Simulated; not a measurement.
Run report: C9H12MoO3, molecular dynamics (part 1 of 2)

C9H12MoO3 (fac-Mo(C2H4)3(CO)3), computed with RKS revPBE-d3bj/def2-SVP.

The geometry comes from this level: PBE-D4/def2-SVP. Figures and captions count atoms from 1; the log counts them from 0 in places.

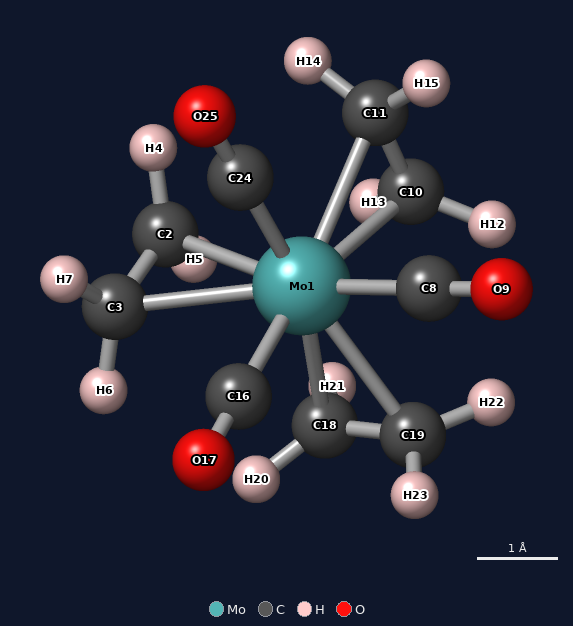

Fig. 1: The structure as given in the input (ball-and-stick view, seen at a tilt; atoms are numbered from 1 in the order of the input). Sticks mark near contacts.

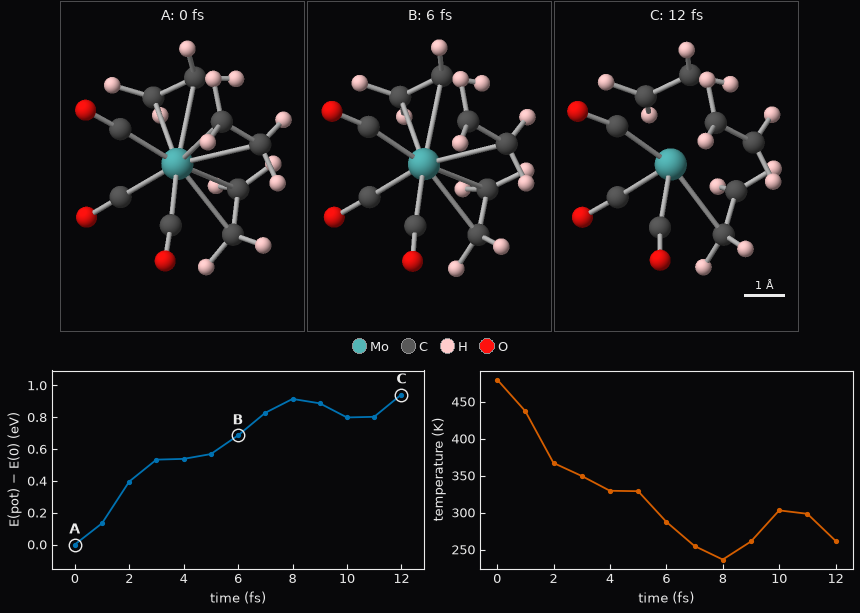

Fig. 2: Frames of the molecular dynamics (ball-and-stick, seen at a tilt) above the curves, on which the letters mark them. The trajectory kept here has 13 frames over 12 fs. The temperature starts at 480 K, ranges from 236 to 480 K and averages 272 K over the second half. The potential energy ends 0.943 eV above its first value. After an unweighted best fit of the last frame on the first, the root-mean-square displacement is 0.14 Å, and H22 has moved furthest (0.35 Å).

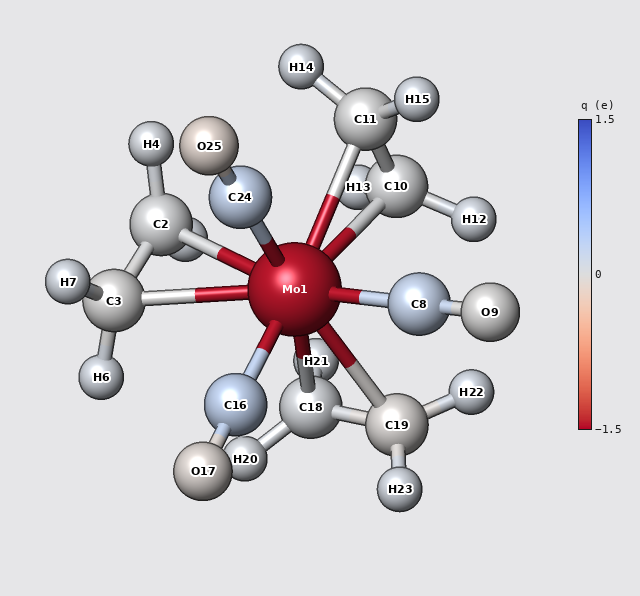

Fig. 3: Mulliken charges, as the colour of each atom (ball-and-stick view, seen on its broad side; atoms are numbered from 1 in the order of the input). By element: Mo −1.44, C −0.03 to +0.25, H +0.05 to +0.08 and O −0.09 to −0.01 e.

These pictures come from the run below.

## The input
```yaml
crystal:
  periodic: [false, false, false]
  atoms:
    - {symbol: Mo, position_ang: [-0.291806, -0.302138, -0.297201]}
    - {symbol: C, position_ang: [0.268164, -0.415229, 2.049829]}
    - {symbol: C, position_ang: [-1.119421, -0.491409, 2.020788]}
    - {symbol: H, position_ang: [0.867376, -1.330245, 2.174443]}
    - {symbol: H, position_ang: [0.770316, 0.530880, 2.302057]}
    - {symbol: H, position_ang: [-1.743906, 0.390774, 2.228408]}
    - {symbol: H, position_ang: [-1.634494, -1.461130, 2.100361]}
    - {symbol: C, position_ang: [-0.252471, -0.429938, -2.278835]}
    - {symbol: O, position_ang: [-0.255532, -0.544475, -3.439991]}
    - {symbol: C, position_ang: [2.044902, 0.295959, -0.421000]}
    - {symbol: C, position_ang: [2.039871, -1.093104, -0.471698]}
    - {symbol: H, position_ang: [2.159341, 0.880524, -1.346791]}
    - {symbol: H, position_ang: [2.287863, 0.819756, 0.515754]}
    - {symbol: H, position_ang: [2.257723, -1.697600, 0.421858]}
    - {symbol: H, position_ang: [2.128551, -1.624407, -1.431820]}
    - {symbol: C, position_ang: [-2.273793, -0.298022, -0.425808]}
    - {symbol: O, position_ang: [-3.434684, -0.321905, -0.540553]}
    - {symbol: C, position_ang: [-0.454017, 2.042055, 0.261490]}
    - {symbol: C, position_ang: [-0.506791, 2.012638, -1.127160]}
    - {symbol: H, position_ang: [-1.380724, 2.150341, 0.845712]}
    - {symbol: H, position_ang: [0.479338, 2.309601, 0.779295]}
    - {symbol: H, position_ang: [0.381988, 2.235398, -1.736891]}
    - {symbol: H, position_ang: [-1.469117, 2.075903, -1.658095]}
    - {symbol: C, position_ang: [-0.386837, -2.285658, -0.259790]}
    - {symbol: O, position_ang: [-0.481839, -3.448568, -0.264383]}
basis:
  gaussian: {orbitals: def2-SVP}
hamiltonian: {xc: {name: revPBE}, dispersion: d3bj}
md: {timestep: 1 fs, n_steps: 12, ensemble: nvt_langevin, temperature: 500, initial_velocities: maxwell_boltzmann, friction: 0.01, seed: 25}
scf: {omitted_lower_state_checks: [starts]}
```

Launched with:
```bash
dft run in.yaml --threads 4 --pin off --events-out ev --progress --plain --max-ram 9574MiB
```

## Output
```
Functional definition: revPBE
  name "revPBE"
  cite "Zhang & Yang, Phys. Rev. Lett. 80, 890 (1998) doi:10.1103/PhysRevLett.80.890"
  cite "Perdew, Burke & Ernzerhof, Phys. Rev. Lett. 77, 3865 (1996) doi:10.1103/PhysRevLett.77.3865"
  parameter kappa = 1.245
  parameter beta = 0.06672455060314922
  exchange = pbe_x(kappa = kappa, mu = beta*pi^2/3)
  correlation = pbe_c(beta = beta)
these checks for a lower state are left out or cut short: starts
2850 factors; their error is unknown
mean field evaluation 1: about -17491.6084 eV, gradient 9.0e1 eV
mean field evaluation 2: about -17425.7401 eV, gradient 1.8e2 eV
mean field evaluation 4: about -17507.8536 eV, gradient 4.4e1 eV
mean field evaluation 8: about -17512.2788 eV, gradient 8.2e-1 eV
mean field evaluation 16: about -17512.1665 eV, gradient 7.5e-3 eV
mean field -17512.16646984 eV, -643.5602475937 hartree, gradient 3.4e-5 eV, S^2 0.000000; 0 other end points of the search recorded, 0 dependent functions left out
the calculation of the forces begins
reference -17512.16657198 eV, -643.5602513475 hartree; 52, 52 occupied and 207, 207 virtual orbitals, 2850 factors
md step     0: t =     0.00 fs  T =   480.0 K  F+E_penalty+E_count = -17514.39502070 eV  E_kin = 1.551120 eV  (36 SCF iters)
these checks for a lower state are left out or cut short: starts, cluster_reference, orbital_swaps, neighbouring_geometries, increment
2850 factors; their error is unknown
mean field -17512.03162350 eV, -643.5552920823 hartree, gradient 8.7e-6 eV, S^2 0.000000; 0 other end points of the search recorded, 0 dependent functions left out
[... from here on the field's lines of each further geometry are left out, up to the last ...]
md step     1: t =     1.00 fs  T =   437.2 K  F+E_penalty+E_count = -17514.26139390 eV  E_kin = 1.412873 eV  (38 SCF iters, 23 dispersion substeps)
md step     2: t =     2.00 fs  T =   367.1 K  F+E_penalty+E_count = -17513.99894329 eV  E_kin = 1.186263 eV  (38 SCF iters, 23 dispersion substeps)
md step     3: t =     3.00 fs  T =   349.5 K  F+E_penalty+E_count = -17513.86130974 eV  E_kin = 1.129427 eV  (37 SCF iters, 23 dispersion substeps)
md step     4: t =     4.00 fs  T =   329.5 K  F+E_penalty+E_count = -17513.85657478 eV  E_kin = 1.064720 eV  (38 SCF iters, 23 dispersion substeps)
md step     5: t =     5.00 fs  T =   328.9 K  F+E_penalty+E_count = -17513.82631250 eV  E_kin = 1.062981 eV  (38 SCF iters, 23 dispersion substeps)
md step     6: t =     6.00 fs  T =   287.5 K  F+E_penalty+E_count = -17513.70881928 eV  E_kin = 0.928942 eV  (37 SCF iters, 23 dispersion substeps)
md step     7: t =     7.00 fs  T =   254.8 K  F+E_penalty+E_count = -17513.56697531 eV  E_kin = 0.823294 eV  (37 SCF iters, 23 dispersion substeps)
md step     8: t =     8.00 fs  T =   236.4 K  F+E_penalty+E_count = -17513.47989338 eV  E_kin = 0.764035 eV  (37 SCF iters, 23 dispersion substeps)
md step     9: t =     9.00 fs  T =   260.9 K  F+E_penalty+E_count = -17513.50742026 eV  E_kin = 0.843112 eV  (38 SCF iters, 23 dispersion substeps)
md step    10: t =    10.00 fs  T =   303.0 K  F+E_penalty+E_count = -17513.59614068 eV  E_kin = 0.979111 eV  (38 SCF iters, 23 dispersion substeps)
md step    11: t =    11.00 fs  T =   298.3 K  F+E_penalty+E_count = -17513.59223770 eV  E_kin = 0.964113 eV  (38 SCF iters, 23 dispersion substeps)
the calculation of the forces begins
reference -17511.22586972 eV, -643.5256811769 hartree; 52, 52 occupied and 207, 207 virtual orbitals, 2850 factors
these checks for a lower state are left out or cut short: starts
2850 factors; their error is unknown
mean field -17511.22576813 eV, -643.5256774438 hartree, gradient 1.8e-5 eV, S^2 0.000000; 0 other end points of the search recorded, 0 dependent functions left out
the calculation of the forces begins
reference -17511.22586972 eV, -643.5256811769 hartree; 52, 52 occupied and 207, 207 virtual orbitals, 2850 factors
md step    12: t =    12.00 fs  T =   261.8 K  F+E_penalty+E_count = -17513.45207731 eV  E_kin = 0.845958 eV  (16 SCF iters, 23 dispersion substeps)
Total energy: -17513.45217889 eV, -643.6074965301 hartree
Atom 0 at    -0.327413    -0.295612    -0.286021 Å, force     2.137110    -0.346693     0.037166 eV/Å
Atom 1 at     0.269886    -0.420722     2.134961 Å, force    -2.100909     2.732845    -0.805790 eV/Å
Atom 2 at    -1.127792    -0.567579     2.007891 Å, force     0.806684     0.045034     0.344611 eV/Å
Atom 3 at     0.922226    -1.238047     2.173550 Å, force     1.225049    -1.594829     0.275297 eV/Å
Atom 4 at     0.671971     0.619779     2.245277 Å, force    -0.070764    -0.793635     0.260937 eV/Å
Atom 5 at    -1.821297     0.268558     2.192392 Å, force     0.146850    -0.003095     0.025567 eV/Å
Atom 6 at    -1.572020    -1.565159     2.092489 Å, force    -0.143096    -0.159491    -0.042987 eV/Å
Atom 7 at    -0.370444    -0.470528    -2.304367 Å, force     0.606764     0.407198     4.031315 eV/Å
Atom 8 at    -0.199797    -0.544218    -3.424313 Å, force     0.010343    -0.361091    -3.597521 eV/Å
Atom 9 at     2.057651     0.243975    -0.359291 Å, force    -0.092228     1.665748     0.933892 eV/Å
Atom 10 at     2.039761    -1.115362    -0.487461 Å, force     0.507337    -0.671982     0.730911 eV/Å
Atom 11 at     2.118872     0.963548    -1.193163 Å, force     0.180757    -0.239386    -0.049834 eV/Å
Atom 12 at     2.203129     0.675136     0.669997 Å, force    -0.016929    -0.169869    -0.840030 eV/Å
Atom 13 at     2.214064    -1.693073     0.443120 Å, force     0.010842    -0.090284    -0.412511 eV/Å
Atom 14 at     2.254284    -1.630009    -1.421783 Å, force    -0.246869    -0.212217    -0.455982 eV/Å
Atom 15 at    -2.212486    -0.244852    -0.445577 Å, force    -0.823713    -0.576763     0.320131 eV/Å
Atom 16 at    -3.361964    -0.315288    -0.597805 Å, force    -1.317125     0.192169    -0.206005 eV/Å
Atom 17 at    -0.391805     2.126613     0.239749 Å, force     2.369329    -0.631227    -1.021741 eV/Å
Atom 18 at    -0.535802     1.939760    -1.135871 Å, force     0.174501     0.635921    -0.819676 eV/Å
Atom 19 at    -1.234611     2.286027     0.837105 Å, force    -1.848280     0.431731     1.096736 eV/Å
Atom 20 at     0.561284     2.456926     0.694782 Å, force     0.020191    -0.409043    -0.086792 eV/Å
Atom 21 at     0.269637     1.958925    -1.916922 Å, force    -0.231898     0.452930     0.826818 eV/Å
Atom 22 at    -1.506250     2.252871    -1.542068 Å, force    -0.354985    -0.583652    -0.287171 eV/Å
Atom 23 at    -0.289170    -2.304024    -0.223682 Å, force    -2.172321    -2.406903    -0.592347 eV/Å
Atom 24 at    -0.544028    -3.476816    -0.295475 Å, force     1.223361     2.686583     0.335007 eV/Å
Dipole moment:     0.503969     0.429517     0.304066 e Å
Checks for a lower state left out: starts
```

## Trajectory as extended XYZ (Å, eV, eV/Å), 9 of the 13 frames kept, from step=0 to step=12
```
25
Properties=species:S:1:pos:R:3:forces:R:3 step=0 time_fs=0.0 energy=-17514.39502 temperature=480.0
Mo   -0.2918   -0.3021   -0.2972    0.0184   0.0209   0.0245
C     0.2682   -0.4152    2.0498    0.1618   0.0077   0.0647
C    -1.1194   -0.4914    2.0208   -0.1615  -0.0088   0.0458
H     0.8674   -1.3302    2.1744   -0.0114   0.0184  -0.0040
H     0.7703    0.5309    2.3021   -0.0106  -0.0205  -0.0071
H    -1.7439    0.3908    2.2284    0.0191  -0.0219  -0.0079
H    -1.6345   -1.4611    2.1004    0.0071   0.0115  -0.0094
C    -0.2525   -0.4299   -2.2788    0.0220   0.0106   0.1722
O    -0.2555   -0.5445   -3.4400   -0.0052  -0.0251  -0.2689
C     2.0449    0.2960   -0.4210    0.0626   0.1627   0.0050
C     2.0399   -1.0931   -0.4717    0.0488  -0.1596  -0.0060
H     2.1593    0.8805   -1.3468   -0.0032  -0.0117   0.0187
H     2.2879    0.8198    0.5158   -0.0067  -0.0114  -0.0200
H     2.2577   -1.6976    0.4219   -0.0071   0.0183  -0.0237
H     2.1286   -1.6244   -1.4318   -0.0091   0.0068   0.0114
C    -2.2738   -0.2980   -0.4258    0.1720   0.0245   0.0105
O    -3.4347   -0.3219   -0.5406   -0.2687  -0.0104  -0.0251
C    -0.4540    2.0421    0.2615    0.0041   0.0651   0.1612
C    -0.5068    2.0126   -1.1272   -0.0063   0.0454  -0.1607
H    -1.3807    2.1503    0.8457    0.0184  -0.0025  -0.0113
H     0.4793    2.3096    0.7793   -0.0202  -0.0070  -0.0111
H     0.3820    2.2354   -1.7369   -0.0228  -0.0079   0.0188
H    -1.4691    2.0759   -1.6581    0.0116  -0.0082   0.0063
C    -0.3868   -2.2857   -0.2598    0.0074   0.1723   0.0219
O    -0.4818   -3.4486   -0.2644   -0.0203  -0.2693  -0.0059
25
Properties=species:S:1:pos:R:3:forces:R:3 step=2 time_fs=2.0 energy=-17513.99894 temperature=367.1
Mo   -0.2979   -0.3004   -0.2955    0.4137  -0.1033   0.1160
C     0.2677   -0.4256    2.0644   -0.7439   2.7177  -0.1177
C    -1.1172   -0.4968    2.0187   -0.1763  -0.1484   0.1111
H     0.8948   -1.2573    2.1679    1.0327  -1.7735   0.2539
H     0.7394    0.5659    2.2794   -0.1785  -0.5574  -0.0725
H    -1.7642    0.3774    2.2022    0.1767  -0.0533   0.0368
H    -1.6193   -1.4671    2.1091   -0.1280  -0.1406  -0.0412
C    -0.2762   -0.4327   -2.2655    0.2849  -0.1734  -2.0522
O    -0.2442   -0.5435   -3.4514   -0.1525   0.1613   1.9139
C     2.0443    0.2849   -0.4174    0.3316   1.1309   0.5247
C     2.0451   -1.1092   -0.4733   -0.0412   0.8895   0.6492
H     2.1406    0.9347   -1.3344    0.0268  -0.6612   0.6002
H     2.2995    0.8124    0.5588   -0.3070  -0.5173  -0.9523
H     2.2256   -1.6752    0.4532    0.1255  -0.1494  -0.2203
H     2.1851   -1.5916   -1.4273   -0.0440  -0.5998  -0.5876
C    -2.2598   -0.2872   -0.4313   -0.4094  -0.1142   0.0364
O    -3.4234   -0.3235   -0.5500   -0.0237   0.0461  -0.0227
C    -0.4453    2.0572    0.2702    2.2053  -0.6077  -2.7814
C    -0.5104    2.0017   -1.1270    0.3177   0.2185  -0.8738
H    -1.3337    2.1557    0.7674   -2.5590   0.4537   1.8967
H     0.5055    2.3455    0.6837    0.5325   0.1139   0.7533
H     0.3893    2.1551   -1.7973   -0.7384   0.0499   0.7244
H    -1.4798    2.1335   -1.6568    0.2628  -0.2321   0.1742
C    -0.3667   -2.3016   -0.2502   -0.1085   2.2412  -0.0758
O    -0.4899   -3.4424   -0.2734   -0.1001  -2.1913   0.0064
```

Timing: the run behind this (25 atoms in its input) took 3.9 min of wall time on 4 threads of Intel Xeon at 2.5 GHz. The host was shared with other jobs. The program was a development build.
